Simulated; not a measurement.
# BP: a normal mode against strain, part 2 of 2

How does the energy of BP (P6_3mc, No. 186; 4 atoms in the cell) change over two coordinates at once? A grid of runs gives the map.

DFT PBE, scalar-relativistic, plane waves, PAW. The steps go on from the part before.

### Step 7. Grid point (−0.069 Å, −4.67 %)

input.yaml

```yaml
crystal:
  lattice:
    - [3.2744731269, 0.0, 0.0]
    - [-1.6372365634, 2.8357769119, 0.0]
    - [0.0, 0.0, 5.0577977794]
  atoms:
    - { symbol: B, position: [0.6462899022, 0.3333333333, 0.5003782292] }
    - { symbol: B, position: [0.3537100978, 0.6666666667, 0.0003782292] }
    - { symbol: P, position: [0.6883245494, 0.3333333333, 0.8746217708] }
    - { symbol: P, position: [0.3116754506, 0.6666666667, 0.3746217708] }
basis:
  ecutwfc: 520.0
kpoints:
  mp_grid: { grid: [12, 12, 6] }
hamiltonian:
  xc: pbe
  pseudopotentials: { kind: paw }
scf:
  occupations: { method: gaussian, width: 0.05 }
output:
  forces: true
  stress: true
  eigenvalues: true
```

The run is started by

```bash
dft run input.yaml --threads 1 --pin off --max-ram 2048MiB --backend cpu --events-out ev --progress --plain --runs-dir out
```

What it wrote (excerpt; [...] marks lines left out):

```text
Warning: RAYON_NUM_THREADS=1 ignored (pool sized by the plan → 1); use --threads N
[...]
Pseudopotentials: kind: paw
Pseudopotential: B, paw, valence charge 3, recommended cutoff 420 eV (normal), B.paw
Pseudopotential: P, paw, valence charge 5, recommended cutoff 420 eV (normal), P.paw
Functional definition: PBE
[...]
Crystal: 4 atoms, lattice volume = 46.965 Å³
Basis set: ecut = 520 eV, 1243 PW (Γ), exchange–correlation on 50×50×80 points (8 copies of the dense FFT grid, shifted against one another)
Bands: 12, of which v1, the nominal top of the filled ones, is band 8 counted from 1 (7 counted from 0)
Symmetry: 2 space group operations
Space group: P21 (ITA 4), of the structure as read, at distance tolerance 3.6e-5 Å
k-points: 296 of 864 (time reversal used)
[...]
SCF iter   1: F=—  HF=-1824.592788 eV  |F-HF|=—  |Δ(HF+E_count)|=         —  Δρ=1.65e-3  dr2=7.85e-4  ethr=1.77e-3  ⟨swp⟩=6.2  Hψ=26249  notcnv=0
[...]
SCF iter   6: F=-1824.593354 eV  HF=-1824.593354 eV  |F-HF|=5.35e-10  |Δ(HF+E_count)|=   1.84e-8  Δρ=1.89e-6  dr2=1.69e-9  ethr=2.58e-10  ⟨swp⟩=3.6  Hψ=18498  notcnv=0
[...]
SCF converged after 6 iterations
Free energy (F): -1824.593354 eV
[...]
E sigma→0 (E₀):  -1824.593354 eV
Fermi energy:    9.884478 eV
[...]
--- Forces (eV/Å), atoms counted from 1 ---
  atom   1  B      0.06322505    -0.00706304    -0.67519916
  atom   2  B     -0.06322505     0.00706304    -0.67519916
  atom   3  P     -0.31383729    -0.01231584     0.67519671
  atom   4  P      0.31383729     0.01231584     0.67519671
[...]
--- Stress (GPa, compression-positive) ---
       -9.989126       0.251681       0.000000
        0.251681      -9.730051      -0.000000
        0.000000      -0.000000      24.109732
  P = ⅓ Tr σ = 1.4635 GPa (14.635 kbar)
--- Band table (eV; the first three rows and the last of 296) ---
  k-point 0: bands = ["-6.2444", "-2.3867", "0.1533", "6.8617", "6.9496", "9.1277", "9.4183", "9.5674", "11.6255", "11.6847", "11.8269", "13.9189"]
[...]
```

Run time: 42 s. Hardware: 1 thread of Arm Neoverse N1, shared host; peak memory 0.53 GiB.

That is 0.26 eV from the zero.

### Step 8. Grid point (−0.069 Å, 4.67 %)

Edit input.yaml of step 7 so:

```diff
@@ -2,5 +2,5 @@
   lattice:
-    - [3.2744731269, 0.0, 0.0]
-    - [-1.6372365634, 2.8357769119, 0.0]
-    - [0.0, 0.0, 5.0577977794]
+    - [3.1250443928, 0.0, 0.0]
+    - [-1.5625221964, 2.7063678321, 0.0]
+    - [0.0, 0.0, 5.5533378114]
   atoms:
```

The run is started by

```bash
dft run input.yaml --threads 1 --pin off --max-ram 2048MiB --backend cpu --events-out ev --progress --plain --runs-dir out
```

What it wrote (excerpt; [...] marks lines left out):

```text
[...]
SCF converged after 6 iterations
Free energy (F): -1824.618575 eV
[...]
E sigma→0 (E₀):  -1824.618575 eV
Fermi energy:    10.006420 eV
[...]
--- Forces (eV/Å), atoms counted from 1 ---
  atom   1  B      0.13918536    -0.00359701     0.33932390
  atom   2  B     -0.13918536     0.00359701     0.33932390
  atom   3  P     -0.38043721    -0.00477607    -0.33931540
  atom   4  P      0.38043721     0.00477607    -0.33931540
[...]
--- Stress (GPa, compression-positive) ---
       10.705923       0.293734       0.000000
        0.293734      10.981449       0.000000
        0.000000       0.000000     -18.023913
  P = ⅓ Tr σ = 1.2212 GPa (12.212 kbar)
--- Band table (eV; the first three rows and the last of 296) ---
  k-point 0: bands = ["-6.2536", "-3.6173", "0.2424", "7.8554", "7.9157", "8.8800", "9.4293", "9.5306", "11.3124", "12.7388", "12.8601", "13.7517"]
[...]
```

Wall time 43 s (1 thread of Arm Neoverse N1, shared host); peak memory 0.53 GiB.

On the map this point reads 0.24 eV.

### Step 9. Point (−0.069 Å, 0.00 %)

Edit input.yaml of step 8 so:

```diff
@@ -2,5 +2,5 @@
   lattice:
-    - [3.1250443928, 0.0, 0.0]
-    - [-1.5625221964, 2.7063678321, 0.0]
-    - [0.0, 0.0, 5.5533378114]
+    - [3.1997587598, 0.0, 0.0]
+    - [-1.5998793799, 2.771072372, 0.0]
+    - [0.0, 0.0, 5.3055677954]
   atoms:
@@ -23 +23,5 @@
   eigenvalues: true
+  write_density: true
+  write_potential: true
+  elf: true
+  volumetric_format: npy
```

The run is started by

```bash
dft run input.yaml --threads 1 --pin off --max-ram 2048MiB --backend cpu --events-out ev --progress --plain --runs-dir out
```

What it wrote (excerpt; [...] marks lines left out):

```text
[...]
SCF converged after 6 iterations
Free energy (F): -1824.820782 eV
[...]
E sigma→0 (E₀):  -1824.820782 eV
Fermi energy:    10.002514 eV
[...]
--- Forces (eV/Å), atoms counted from 1 ---
  atom   1  B      0.12327351    -0.00469720     0.02182610
  atom   2  B     -0.12327351     0.00469720     0.02182610
  atom   3  P     -0.36782306    -0.00740408    -0.02182358
  atom   4  P      0.36782306     0.00740408    -0.02182358
[...]
--- Stress (GPa, compression-positive) ---
       -0.201073       0.254426       0.000000
        0.254426       0.087220       0.000000
        0.000000       0.000000      -0.320548
  P = ⅓ Tr σ = -0.1448 GPa (-1.448 kbar)
--- Band table (eV; the first three rows and the last of 296) ---
  k-point 0: bands = ["-6.2377", "-3.0333", "0.1851", "7.3460", "7.4184", "9.0738", "9.3695", "9.4863", "12.1682", "12.3062", "12.6597", "12.6955"]
[...]
```

Run time: 55 s. Hardware: 1 thread of Arm Neoverse N1, shared host; peak memory 0.52 GiB.

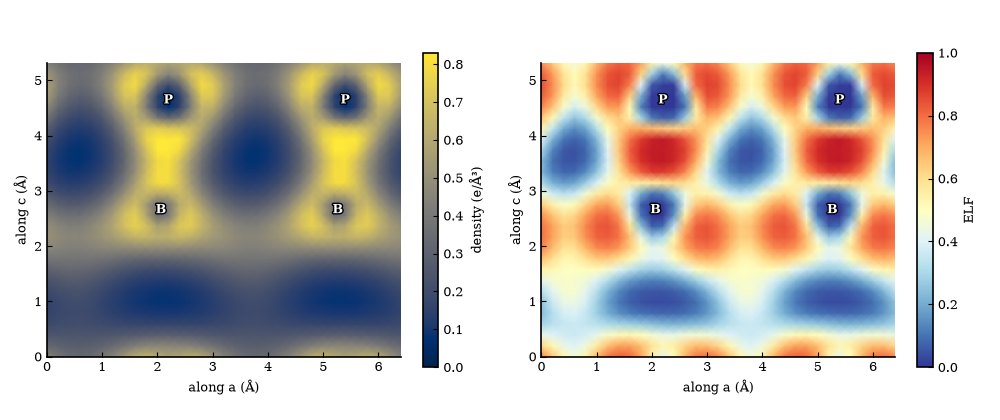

Density (left) and ELF (right) in a lattice plane of the grid's cell (edges 3.20 and 5.31 Å, at 0.333 of the third edge), which holds B and P. Only atoms in the plane are labelled; the density scale stops at 0.83 e/Å³. Both are smooth fields of the valence electrons: close to the nuclei they are not physical.

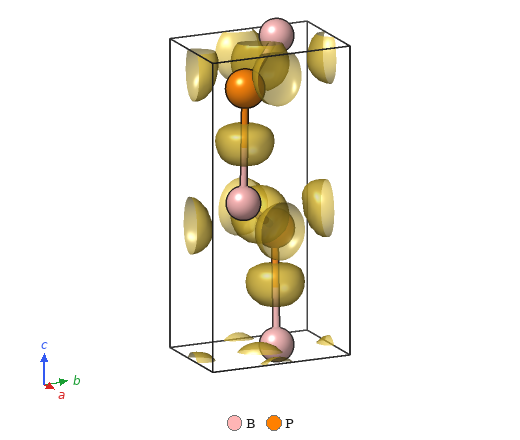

Surface of ELF = 0.85, drawn in one cell.

Maxima of ELF outside the ion cores: 0.96 on the B–P line, 1.0 Å from B; 0.95 on the P–B line, 0.9 Å from P.

That is 0.033 eV from the zero.

### Step 10. Energy over the grid

28 points were computed, 21 more follow by symmetry. Energies in eV, from the relaxed high-symmetry cell:

```tsv
strain +e along z and -e/2 along x and y (%) ↓, amplitude of mode 4 (215 cm⁻¹), largest displacement in the unstrained cell (Å) →	−0.208	−0.139	−0.069	0.000	0.069	0.139	0.208
7.00	0.74	0.57	0.47	0.44	0.47	0.57	0.74
4.67	0.51	0.34	0.24	0.20	0.24	0.34	0.51
2.33	0.37	0.19	0.09	0.05	0.09	0.19	0.37
0.00	0.31	0.14	0.03	0.00	0.03	0.14	0.31
−2.33	0.35	0.18	0.09	0.06	0.09	0.18	0.35
−4.67	0.50	0.34	0.26	0.23	0.26	0.34	0.50
−7.00	0.76	0.63	0.57	0.55	0.57	0.63	0.76
```

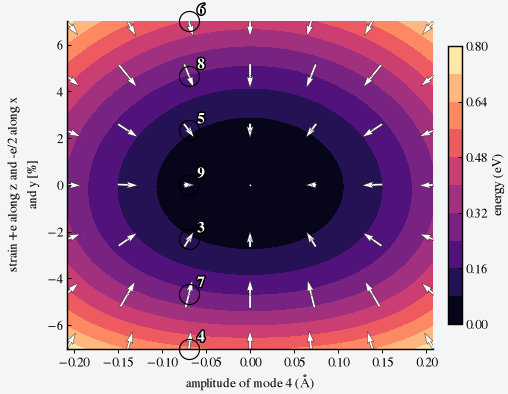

The map; numbers mark the steps of this session that print a point's run. In the figure: filled contours, dots at the grid points, arrows along the force (downhill), longer where it is stronger. Between grid points the surface is interpolated.

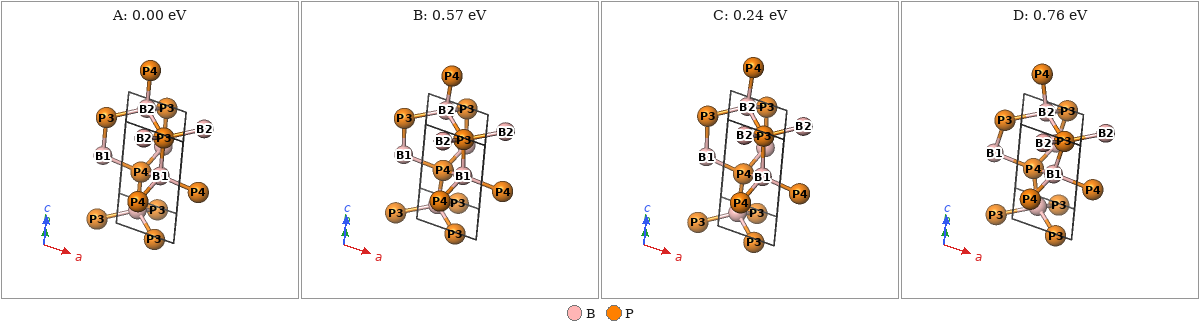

Structures on the grid, at one scale: A at (0.000 Å, 0.00 %); B at (0.069 Å, −7.00 %); C at (0.069 Å, 4.67 %); D at (−0.208 Å, −7.00 %).

On the same grid, pressure (GPa):

```csv
"strain +e along z and -e/2 along x and y (%) ↓, amplitude of mode 4 (215 cm⁻¹), largest displacement in the unstrained cell (Å) →",−0.208,−0.139,−0.069,0.000,0.069,0.139,0.208
7.00,2.66,2.77,2.85,2.88,2.85,2.77,2.66
4.67,0.84,1.06,1.22,1.28,1.22,1.06,0.84
2.33,−0.41,−0.05,0.20,0.29,0.20,−0.05,−0.41
0.00,−1.04,−0.51,−0.14,−0.01,−0.14,−0.51,−1.04
−2.33,−0.99,−0.26,0.25,0.43,0.25,−0.26,−0.99
−4.67,−0.21,0.77,1.46,1.71,1.46,0.77,−0.21
−7.00,1.37,2.67,3.58,3.92,3.58,2.67,1.37
```

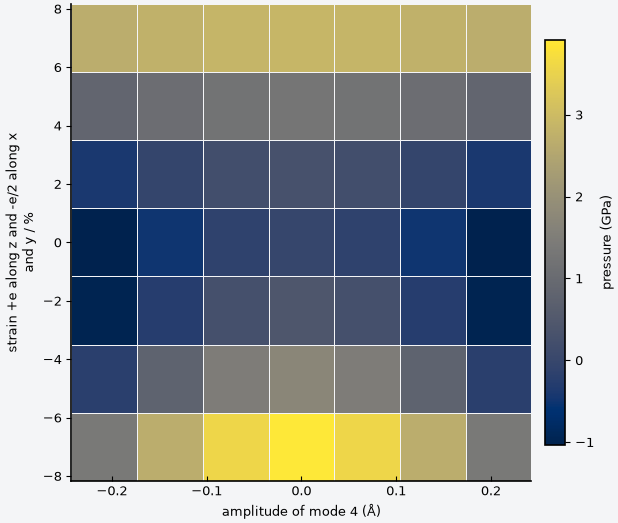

The pressure over the grid. The picture shows one coloured cell a grid point.

On the same grid, largest force on an atom (eV/Å):

| strain +e along z and -e/2 along x and y (%) ↓, amplitude of mode 4 (215 cm⁻¹), largest displacement in the unstrained cell (Å) → | −0.208 | −0.139 | −0.069 | 0.000 | 0.069 | 0.139 | 0.208 |
| --- | --- | --- | --- | --- | --- | --- | --- |
| 7.00 | 1.17 | 0.85 | 0.55 | 0.40 | 0.55 | 0.85 | 1.17 |
| 4.67 | 1.19 | 0.84 | 0.51 | 0.34 | 0.51 | 0.84 | 1.19 |
| 2.33 | 1.17 | 0.80 | 0.44 | 0.21 | 0.44 | 0.80 | 1.17 |
| 0.00 | 1.14 | 0.75 | 0.37 | 0.00 | 0.37 | 0.75 | 1.14 |
| −2.33 | 1.11 | 0.74 | 0.44 | 0.30 | 0.44 | 0.74 | 1.11 |
| −4.67 | 1.11 | 0.85 | 0.74 | 0.73 | 0.74 | 0.85 | 1.11 |
| −7.00 | 1.22 | 1.17 | 1.24 | 1.29 | 1.24 | 1.17 | 1.22 |

### Step 11. Outcome

The summary covers parts 1 to 2.

```
                       quantity                                                                                 value
                   lowest point                                                            (0.000 Å, 0.00 %), 0.00 eV
         highest computed point                                         (−0.208 Å, −7.00 %), 0.76 eV above the lowest
                 pressure (GPa)  −1.04 at (−0.208 Å, 0.00 %) to 3.92 at (0.000 Å, −7.00 %); −0.01 at the lowest point
largest force on an atom (eV/Å)     0.00 at (0.000 Å, 0.00 %) to 1.29 at (0.000 Å, −7.00 %); 0.00 at the lowest point
            time for all points                                                       17 min on 1 thread, shared host
```

In words: The lowest computed point is at (0.000 Å, 0.00 %), which is the relaxed high-symmetry cell itself. The grid shows no other well, apart from its symmetry copies. The highest computed point, (−0.208 Å, −7.00 %), lies 0.76 eV above the lowest. Round the minimum the two coordinates are nearly uncoupled.
